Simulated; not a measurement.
# Mg_i (4-fold void) (+2) in a 54-atom cell of MgS (F-43m)

One charge state (+2) of a self-interstitial in MgS (F-43m), run in a cell of 54 host atoms with 1 Mg put in.

Main program and level: unnamed code; plane-wave PAW DFT, r2SCAN; relaxation and single points of a defect supercell at fixed charge in a uniform background.

### 1. Starting point

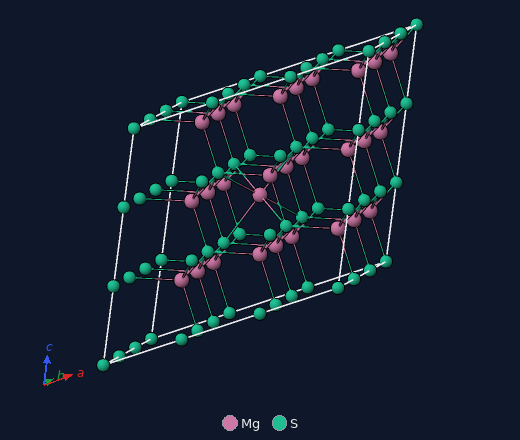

The cell as given, slightly off an axis (magnesium pink, sulfur teal). Bonds to atoms that aren't drawn are left out. Some periodic images of atoms are drawn too.

The cell holds 55 atoms: 28 Mg and 27 S. Cell: a = 12.014 Å, b = 12.014 Å, c = 12.014 Å, α = 60.0°, β = 60.0°, γ = 60.0°. It derives from MgS (space group F-43m). Nearest the centre at fractional (0.250, 0.250, 0.917): Mg55 at 0.00 Å, Mg25 at 2.45 Å, Mg7 at 2.45 Å, Mg19 at 2.45 Å, Mg29 at 2.45 Å, S8 at 2.83 Å, S20 at 2.83 Å, S30 at 2.83 Å. The cell carries charge +2.

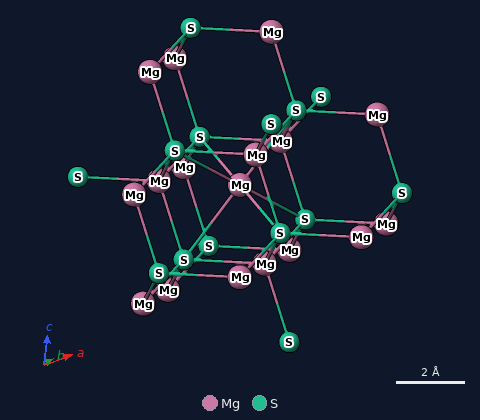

The atoms within 5 Å of the centre.

As a file:

```xyz
55
Lattice="0.0000 8.4952 8.4952 8.4952 0.0000 8.4952 8.4952 8.4952 0.0000" Properties=species:S:1:pos:R:3 pbc="T T T"
Mg    0.0000    0.0000    0.0000
S     1.4159    1.4159    1.4159
Mg    2.8317    2.8317    0.0000
S     4.2476    4.2476    1.4159
Mg    5.6634    5.6634    0.0000
S     7.0793    7.0793    1.4159
Mg    2.8317    0.0000    2.8317
S     4.2476    1.4159    4.2476
Mg    5.6634    2.8317    2.8317
S     7.0793    4.2476    4.2476
Mg    8.4952    5.6634    2.8317
S     9.9110    7.0793    4.2476
Mg    5.6634    0.0000    5.6634
S     7.0793    1.4159    7.0793
Mg    8.4952    2.8317    5.6634
S     9.9110    4.2476    7.0793
Mg   11.3269    5.6634    5.6634
S    12.7427    7.0793    7.0793
Mg    0.0000    2.8317    2.8317
S     1.4159    4.2476    4.2476
Mg    2.8317    5.6634    2.8317
S     4.2476    7.0793    4.2476
Mg    5.6634    8.4952    2.8317
S     7.0793    9.9110    4.2476
Mg    2.8317    2.8317    5.6634
S     4.2476    4.2476    7.0793
Mg    5.6634    5.6634    5.6634
S     7.0793    7.0793    7.0793
Mg    8.4952    8.4952    5.6634
S     9.9110    9.9110    7.0793
Mg    5.6634    2.8317    8.4952
S     7.0793    4.2476    9.9110
Mg    8.4952    5.6634    8.4952
S     9.9110    7.0793    9.9110
Mg   11.3269    8.4952    8.4952
S    12.7427    9.9110    9.9110
Mg    0.0000    5.6634    5.6634
S     1.4159    7.0793    7.0793
Mg    2.8317    8.4952    5.6634
S     4.2476    9.9110    7.0793
Mg    5.6634   11.3269    5.6634
S     7.0793   12.7427    7.0793
Mg    2.8317    5.6634    8.4952
S     4.2476    7.0793    9.9110
Mg    5.6634    8.4952    8.4952
S     7.0793    9.9110    9.9110
Mg    8.4952   11.3269    8.4952
S     9.9110   12.7427    9.9110
Mg    5.6634    5.6634   11.3269
S     7.0793    7.0793   12.7427
Mg    8.4952    8.4952   11.3269
S     9.9110    9.9110   12.7427
Mg   11.3269   11.3269   11.3269
S    12.7427   12.7427   12.7427
Mg    9.9110    9.9110    4.2476
```

The host's dielectric constants go in as inputs: 4.14 for the electrons alone, 6.73 with the ions, computed on the host (DFPT, PBEsol, on the r2SCAN cell), and a cell off the functional's own equilibrium shifts the ionic part.

The cell's shortest repeat is 12.0 Å.

### 2. Relaxing the atoms, r2SCAN

Each atom starts 0.05 Å or so off its site in a random direction: a symmetric start keeps its symmetry, and would miss off-centre moves and Jahn–Teller distortions. Forces are taken at one point at (¼, ¼, ¼). The cell holds 2 electrons fewer than the neutral one, with a uniform background that keeps it neutral on the whole.

Contents of qp2.relax/input.yaml:

```yaml
crystal:
  lattice:
    - [0.0, 2.83172021, 2.83172021]
    - [2.83172021, 0.0, 2.83172021]
    - [2.83172021, 2.83172021, 0.0]
  atoms:
    - { symbol: Mg, position: [0.0, 0.0, 0.0] }
    - { symbol: S, position: [0.25, 0.25, 0.25] }
  supercell: [3, 3, 3]
  defects: [{ interstitial: { symbol: Mg, position: [0.25, 0.25, 0.916667] } }]
total_charge: 2
basis:
  ecutwfc: 500
  xc_grid: 2
hamiltonian:
  xc: r2scan
  pseudopotentials: { kind: paw, paw: { folder: soft_1 } }
kpoints:
  mp_grid: { grid: [1, 1, 1], shift: [0.25, 0.25, 0.25] }
scf:
  occupations: { method: fixed }
  max_iter: 100
output:
  forces: true
  charged_corrections: { epsilon: 4.14, static_epsilon: 6.73 }
relax:
  f_tol: 0.02
  max_steps: 80
  random_displacement: { amplitude: 0.05, seed: 6066 }
checkpoint:
  write: "../qp2.relax.run"
  compress: false
  write_wavefunctions: true
  write_every: 100000
```

The run is started by

```
$ dft run input.yaml --threads 4 --pin off --max-ram 15073MiB --backend cpu --events-out ev --progress --plain --runs-dir out
```

Numbers of over 12 decimals in the logs are rounded to 6 here.

Log:

```text
[... repeated set-up lines and file paths are left out, and long positions are rounded to six places ...]
Engine: dft, aarch64-unknown-linux-gnu
Pseudopotentials: kind: paw
Pseudopotential: Mg, paw, valence charge 10, recommended cutoff 500 eV (meta_gga), soft_1/Mg.paw
Pseudopotential: S, paw, valence charge 6, recommended cutoff 500 eV (meta_gga), soft_1/S.paw
Functional definition: r2SCAN
  parameter k0 = 0.174
  parameter k1 = 0.065
  parameter a1 = 4.9479
  exchange = r2scan_x(k0 = k0, k1 = k1, a1 = a1)
  correlation = r2scan_c
Crystal: 55 atoms, lattice volume = 1226.153 Å³
Basis set: ecut = 500 eV, 30923 PW (Γ), exchange–correlation on 180×180×180 points (8 copies of the dense FFT grid, shifted against one another)
Bands: 275, of which v1, the nominal top of the filled ones, is band 220 counted from 1 (219 counted from 0)
Symmetry: 1 space group operations
k-points: 1
Non-local potential: Mg, projectors of the file, l = 0: 3, l = 1: 2, l = 2: 1
Non-local potential: S, projectors of the file, l = 0: 2, l = 1: 2, l = 2: 1
PAW form: soft (Blöchl's): semilocal exchange-correlation on the pseudo side does not see the compensation charge
PAW frozen core: Mg, regenerated for the run's functional (the file was generated under x = pbe(κ = 0.804, μ = 0.219515), c = pbe(β = 0.066725))
PAW frozen core: S, regenerated for the run's functional (the file was generated under x = pbe(κ = 0.804, μ = 0.219515), c = pbe(β = 0.066725))
PAW one-centre angular grid: Mg, 302 points (default); XC on 224 Gauss nodes
PAW one-centre angular grid: S, 302 points (default); XC on 160 Gauss nodes
Initial density: superposition of atomic densities (chi_scale 0.1, normalization cell, long waves kept (reshape's long-wave potential 0.18 eV rms))
Initial wavefunctions: pseudopotential atomic-orbital guess
Functional: x = r2scan, c = r2scan; τ floored in thin density (d = 2e-4 eV/Å³)
SCF iter   1: F=—  HF=-78489.001641 eV  |F-HF|=—  |Δ(HF+E_count)|=         —  Δρ=4.70e-2  dr2=2.25e1  dr2_τ=3.81e-1  ethr=3.10e-3  ⟨swp⟩=6.0  Hψ=802  notcnv=0  defer=50
preconditioner: auto → Resta (q_TF=auto, 2.300 Å⁻¹)  ε∞=3.1  [insulator: Δε(μ)=2.473 eV  Ē_g=10.655 eV  n_scr=258 (ndim 8)  ℏωp=15.6 eV  f_vac=0.000  ε∞_Penn≈3.1]
SCF iter   2: F=—  HF=-78488.191133 eV  |F-HF|=—  |Δ(HF+E_count)|=   8.11e-1  Δρ=2.33e-2  dr2=6.53e0  dr2_τ=1.18e-1  ethr=3.10e-3  ⟨swp⟩=3.0  Hψ=492  notcnv=0  defer=53
SCF iter   3: F=—  HF=-78490.108470 eV  |F-HF|=—  |Δ(HF+E_count)|=    1.92e0  Δρ=4.42e-3  dr2=3.20e-1  dr2_τ=5.64e-3  ethr=1.48e-3  ⟨swp⟩=4.0  Hψ=423  notcnv=0  defer=53
SCF iter   4: F=—  HF=-78490.232977 eV  |F-HF|=—  |Δ(HF+E_count)|=   1.25e-1  Δρ=9.46e-4  dr2=1.05e-2  dr2_τ=2.14e-4  ethr=7.27e-5  ⟨swp⟩=3.0  Hψ=310  notcnv=0  defer=53
SCF iter   5: F=—  HF=-78490.239973 eV  |F-HF|=—  |Δ(HF+E_count)|=   7.00e-3  Δρ=1.92e-4  dr2=4.08e-4  dr2_τ=4.24e-5  ethr=2.38e-6  ⟨swp⟩=2.0  Hψ=488  notcnv=0  defer=53
SCF iter   6: F=—  HF=-78490.240635 eV  |F-HF|=—  |Δ(HF+E_count)|=   6.62e-4  Δρ=4.51e-5  dr2=2.35e-5  dr2_τ=1.89e-6  ethr=9.26e-8  ⟨swp⟩=2.0  Hψ=445  notcnv=0  defer=53
SCF iter   7: F=-78490.240651 eV  HF=-78490.240650 eV  |F-HF|=3.58e-7  |Δ(HF+E_count)|=   1.58e-5  Δρ=9.07e-6  dr2=1.39e-6  dr2_τ=8.92e-8  ethr=2.27e-9  ⟨swp⟩=5.0  Hψ=856  notcnv=0
SCF 1 converged in 7 iterations: F = -78490.240651 eV  dr2 = 1.39e-6
  greatest PAW one-centre occupation: 1.000 electrons in one spin orbital (limit 2), on the Mg atom at site 18 (counted from 0), in its partial waves of l = 0
relax step   1: F+E_penalty+E_count = -78490.24065068 eV  Δ(F+E_penalty+E_count) = +0.000e0 eV  max|allowed force component| = 2.454e0 eV/Å  Δτ_max = 0.0000 Å  (7 SCF iters, dr2 threshold 1.00e-5 eV, accepted)
[... the SCF cycles and remarks between the steps are left out from here to the last step ...]
relax step   2: F+E_penalty+E_count = -78493.25822373 eV  Δ(F+E_penalty+E_count) = -3.018e0 eV  max|allowed force component| = 8.773e-1 eV/Å  Δτ_max = 0.1991 Å  (6 SCF iters, dr2 threshold 1.00e-4 eV, accepted)
relax step   3: F+E_penalty+E_count = -78493.82488881 eV  Δ(F+E_penalty+E_count) = -5.667e-1 eV  max|allowed force component| = 1.723e-1 eV/Å  Δτ_max = 0.1445 Å  (6 SCF iters, dr2 threshold 4.81e-5 eV, accepted)
relax step   4: F+E_penalty+E_count = -78493.84122782 eV  Δ(F+E_penalty+E_count) = -1.634e-2 eV  max|allowed force component| = 2.368e-2 eV/Å  Δτ_max = 0.0297 Å  (5 SCF iters, dr2 threshold 1.86e-6 eV, accepted)
SCF iter   1: F=—  HF=-78493.840494 eV  |F-HF|=—  |Δ(HF+E_count)|=         —  Δρ=2.78e-4  dr2=5.83e-4  dr2_τ=1.60e-3  ethr=1.65e-6  ⟨swp⟩=5.0  Hψ=573  notcnv=0  defer=53
SCF iter   2: F=—  HF=-78493.840995 eV  |F-HF|=—  |Δ(HF+E_count)|=   5.01e-4  Δρ=1.56e-4  dr2=1.59e-4  dr2_τ=1.01e-5  ethr=1.32e-7  ⟨swp⟩=2.0  Hψ=516  notcnv=0  defer=53
SCF iter   3: F=—  HF=-78493.841060 eV  |F-HF|=—  |Δ(HF+E_count)|=   6.50e-5  Δρ=1.80e-5  dr2=2.89e-6  dr2_τ=2.86e-7  ethr=3.61e-8  ⟨swp⟩=2.0  Hψ=431  notcnv=0  defer=53
SCF iter   4: F=—  HF=-78493.841634 eV  |F-HF|=—  |Δ(HF+E_count)|=   5.74e-4  Δρ=6.26e-6  dr2=3.69e-7  dr2_τ=1.17e-8  ethr=6.57e-10  ⟨swp⟩=2.0  Hψ=444  notcnv=0  defer=51
SCF iter   5: F=-78493.841634 eV  HF=-78493.841634 eV  |F-HF|=9.58e-9  |Δ(HF+E_count)|=   4.54e-7  Δρ=1.16e-6  dr2=1.84e-8  dr2_τ=1.72e-9  ethr=2.27e-11  ⟨swp⟩=5.0  Hψ=928  notcnv=0
SCF 5 converged in 5 iterations: F = -78493.841634 eV  dr2 = 1.84e-8
relax step   5: F+E_penalty+E_count = -78493.84163398 eV  Δ(F+E_penalty+E_count) = -4.062e-4 eV  max|allowed force component| = 6.505e-3 eV/Å  Δτ_max = 0.0055 Å  (5 SCF iters, accepted)
NSCF: frozen V_eff on 1 k-points
the band table was solved once a step of the walk had ended and its energy, with any forces and stress, was formed, with the checks that follow a solve (1347 applications of the Hamiltonian). They found nothing against the state; [...]
iter 1 solved again at ethr=4.23e-12 eV; its pass at ethr=3.10e-3 eV (dr2=1.86e-8 eV) is discarded
SCF iter   1: F=—  HF=-78493.841634 eV  |F-HF|=—  |Δ(HF+E_count)|=         —  Δρ=1.16e-6  dr2=1.84e-8  dr2_τ=1.71e-9  ethr=4.23e-12  ⟨swp⟩=1.0  Hψ=766  notcnv=0
SCF iter   2: F=-78493.841634 eV  HF=-78493.841634 eV  |F-HF|=5.34e-9  |Δ(HF+E_count)|=   7.04e-9  Δρ=6.77e-7  dr2=6.66e-9  dr2_τ=9.24e-11  ethr=4.17e-12  ⟨swp⟩=3.0  Hψ=607  notcnv=0
SCF 6 converged in 2 iterations: F = -78493.841634 eV  dr2 = 6.66e-9
NSCF: frozen V_eff on 1 k-points
the band table was solved once a step of the walk had ended and its energy, with any forces and stress, was formed, with the checks that follow a solve (905 applications of the Hamiltonian). They found nothing against the state; [...]
SCF converged after 2 iterations
Free energy (F): -78493.841634 eV
Harris-Foulkes:  -78493.841634 eV  (|F-HF|=5.34e-9)
Internal energy: -78493.841634 eV  (E = F + TS)
E sigma→0 (E₀):  -78493.841634 eV
Fermi energy:    3.039659 eV
--- Per-component energies (eV) ---
  E_band       = -10790.853455
  E_kinetic    = 4829.093308
  E_local      = -55374.924024  (includes V_loc(G=0)·N_el)
  E_nonlocal   = 6383.423442
  E_hartree    = 19278.541216
  E_xc         = -2983.326215
  E_vxc        = -3432.989918  (∫ρ·V_xc dr)
  E_paw        = -25198.965816  (= ΣΔE_a)
  E_vpaw       = -1931.820955  (= ΣTr[D̂ρ^β])
  E_aug_tail   = -0.000576  (compensation charges beyond the density's cutoff)
  E_vtau       = 179.282639  (kinetic-family band-sum trace: ∫τ·v_τ [+ j·A + Jᵃ·Aᵃ] dr)
  E_ewald      = -25423.985440
  E_core_change = -3.697527  (= ΣΔE_core)
  E_smearing   = -0.000000  (= −TS)
  E_closure    = -0.000000  (closes the sum)
  E_deformation_potential = 21.285866  (in the stress; not in F)
  Σ components = -78493.841634   (vs F -78493.841634, Δ=0.00e0)
--- Forces (eV/Å), atoms counted from 1 ---
  atom   1  Mg     0.00001129     0.00144203     0.00028695
  atom   2  S     -0.00168287     0.00074917    -0.00202530
  [... 4 atoms left out ...]
  atom   7  Mg    -0.00041026     0.00084560     0.00065129
  atom   8  S      0.00082694     0.00061732     0.00112217
  [... 3 atoms left out ...]
  atom  12  S     -0.00152315    -0.00383134     0.00037532
  [... 6 atoms left out ...]
  atom  19  Mg    -0.00127256     0.00356035    -0.00003454
  atom  20  S     -0.00020069    -0.00280474    -0.00018109
  [... 4 atoms left out ...]
  atom  25  Mg     0.00011789     0.00144371     0.00039971
  [... 3 atoms left out ...]
  atom  29  Mg    -0.00203556     0.00126523     0.00107039
  atom  30  S      0.00041722    -0.00021496     0.00032486
  [... 24 atoms left out ...]
  atom  55  Mg    -0.00268469     0.00103206    -0.00024920
  max |Σ_I F_I| component: 1.05e-2 eV/Å
--- Charged-cell corrections in eV (Makov–Payne, q = +2.000 e, ε = 6.730) ---
  F (periodic)     = -78493.841634  (uncorrected; the corrections below are reported, never added to it)
  E_corr1          = +1.154759  (monopole, q²α_M/2εL)
  F Makov-Payne    = -78492.686875  (F + E_corr1; no measured alignment; for a localised charge, not one spread in a band: unchecked)
  no potential alignment in this run, which stands beside a crystal: run the host's input off dft write-host-input, and read the two finished runs by dft place-levels (neither reads a slab, a wire or a sheet, whose cell leaves a vacuum)
--- Band table (eV) ---
  k-point 0: bands = ["-74.8621", "-73.9252", "-73.9187", "-73.9148", [... 267 left out ...] "11.2209", "11.2210", "11.3431", "11.3437"]
--- Relaxed structure (5 steps of the walk, 5 accepted, 0 SCFs on fresh bases) ---
  F+E_penalty+E_count = -78493.84163398 eV   max|allowed force component| = 6.505e-3 eV/Å
  atoms:
    - { symbol: Mg, position: [0.000387, 0.000745, -0.002615] }
    - { symbol: S, position: [0.092768, 0.093030, 0.073624] }
    [... 4 atoms left out ...]
    - { symbol: Mg, position: [-0.031861, 0.344238, 0.010098] }
    - { symbol: S, position: [0.092815, 0.407827, 0.073626] }
    [... 3 atoms left out ...]
    - { symbol: S, position: [0.092723, 0.407831, 0.758935] }
    [... 6 atoms left out ...]
    - { symbol: Mg, position: [0.343971, -0.031757, 0.010085] }
    - { symbol: S, position: [0.407574, 0.093017, 0.073618] }
    [... 4 atoms left out ...]
    - { symbol: Mg, position: [0.344416, 0.344673, 0.010499] }
    [... 3 atoms left out ...]
    - { symbol: Mg, position: [0.343866, 0.344268, 0.634304] }
    - { symbol: S, position: [0.407520, 0.407821, 0.758917] }
    [... 24 atoms left out ...]
    - { symbol: Mg, position: [0.250296, 0.250496, 0.916504] }
```

Run time: 2.3 min. Hardware: 4 threads of Arm Neoverse V1, shared host; peak memory 2.9 GiB.

Step by step:

```csv
step,energy less that of the first step (eV),largest force component (eV/Å)
1,0.0000,2.4544
2,-3.0176,0.8773
3,-3.5842,0.1723
4,-3.6006,0.0237
5,-3.6010,0.0065
```

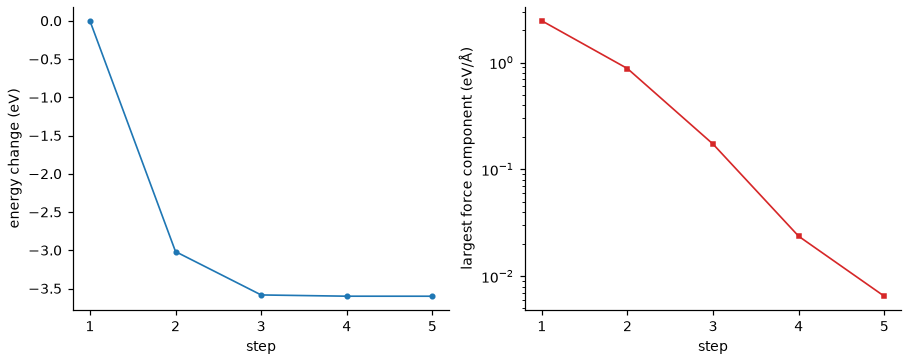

Energy and largest force along the relaxation.

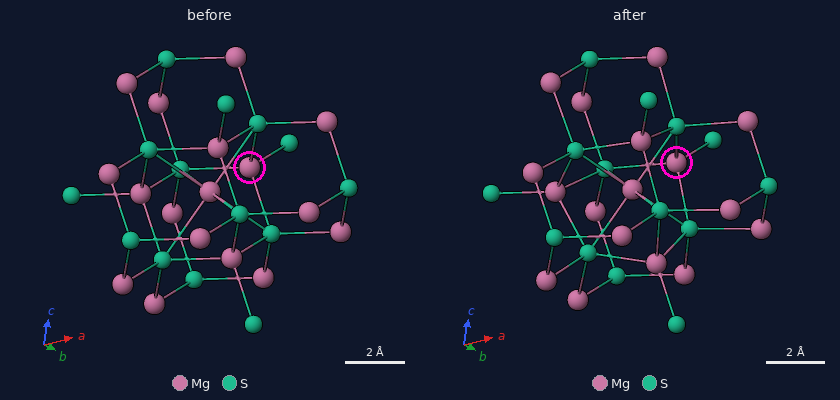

Before and after: the atoms that start within 5 Å of the centre. Mg25, which moves most, is ringed if it is among them.

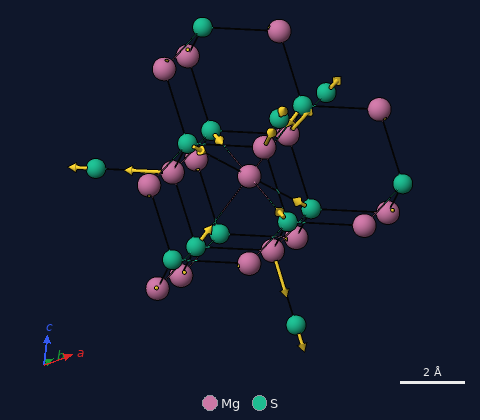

Displacements in the relaxation from the typed sites near the centre, exaggerated, the mean shift taken out; the longest in the cell stands for 0.32 Å.

The atoms that moved most (Å, from the sites as typed, ahead of the random displacement, the mean shift of all atoms taken out):

```
atom      dx      dy      dz  length
Mg25   0.186   0.186   0.186   0.322
Mg19  -0.184   0.179  -0.184   0.316
 Mg7   0.179  -0.182  -0.183   0.314
Mg29  -0.182  -0.183   0.178   0.313
 S26   0.102   0.101   0.101   0.176
 S32  -0.096   0.096  -0.096   0.166
 S44   0.094  -0.094  -0.095   0.163
 S28  -0.094  -0.094   0.094   0.162
```

The largest force component ends at 0.0065 eV/Å, within the tolerance of 0.02 eV/Å. The energy fell by 3.60 eV, counted from the randomly displaced start.

Neighbours of Mg55 at the end:

| atom | distance (Å) |
| --- | --- |
| S20 | 2.671 |
| S8 | 2.671 |
| S30 | 2.672 |
| S2 | 2.676 |
| S24 | 2.677 |
| S12 | 2.677 |
| Mg7 | 2.768 |
| Mg29 | 2.768 |
| Mg19 | 2.769 |
| Mg25 | 2.769 |

[end of part 1 of 2]

[Logs are printed without paths, hosts, clocks, repeated set-up lines and the standing remarks that a program may print on its own settings, such as how far it seeks lower states.]

[Hosts, paths, dates, database ids (printed as entryN), source tags and the programs' standing remarks are cut or masked in the printed files.]

[A defect's name tells the site on which it was built; relaxed atoms can leave that site.]

[For some hosts the program warned that the k-mesh of the response run may be too coarse for force constants and the static dielectric constant; such warnings are not shown here.]
